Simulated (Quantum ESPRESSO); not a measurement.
# Band structure of AgBr

AgBr (space group I4/mmm, No. 139), a = 3.858 Å and c = 5.674 Å. These bands were calculated in Quantum ESPRESSO with the LDA functional (a plane-wave cutoff of 544 eV and 8 × 8 × 8 k-points). Dots are the computed points. Zero is the top of the valence band.

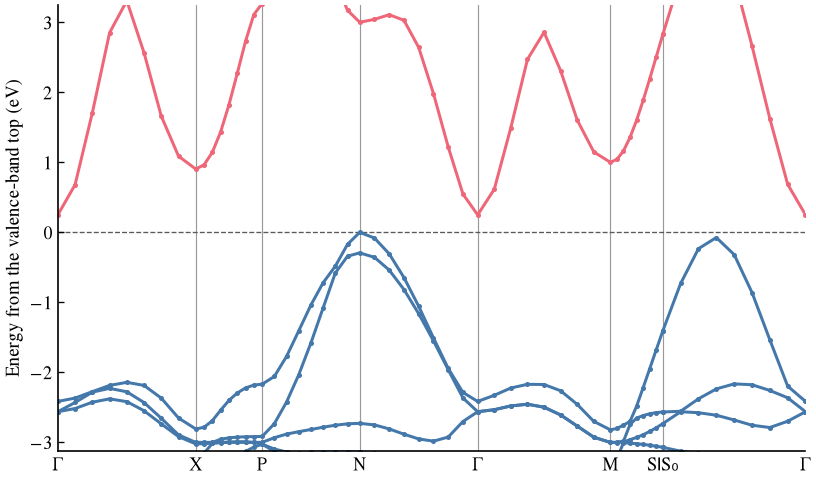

Along this path the valence-band top lies at N and the conduction-band bottom at Γ. The gap between them is 0.25 eV and indirect; the smallest vertical gap is 2.67 eV, at Γ. LDA as a rule gives too small a gap, so the measured one is probably larger. The run leaves out spin–orbit coupling, which splits some of these bands by up to a few tenths of an eV. AgBr normally takes another structure (Fm3̄m).

Wall times in the study that this comes from, which may hold more runs than are used here (Quantum ESPRESSO's pw.x, LDA, AgBr, 2 atoms, cutoff 40 Ry), all on 4 MPI ranks of Intel Xeon Platinum 8559C (Emerald Rapids), shared host:

| run | k-mesh | wall time |
| --- | --- | --- |
| SCF | 8×8×8 | 5.1 s |
| bands at fixed density | – | 3.8 s |

Each time is that of one step. Some steps read the files of earlier runs, which need not all be listed here.

[This study's Quantum ESPRESSO runs used version 7.5.]
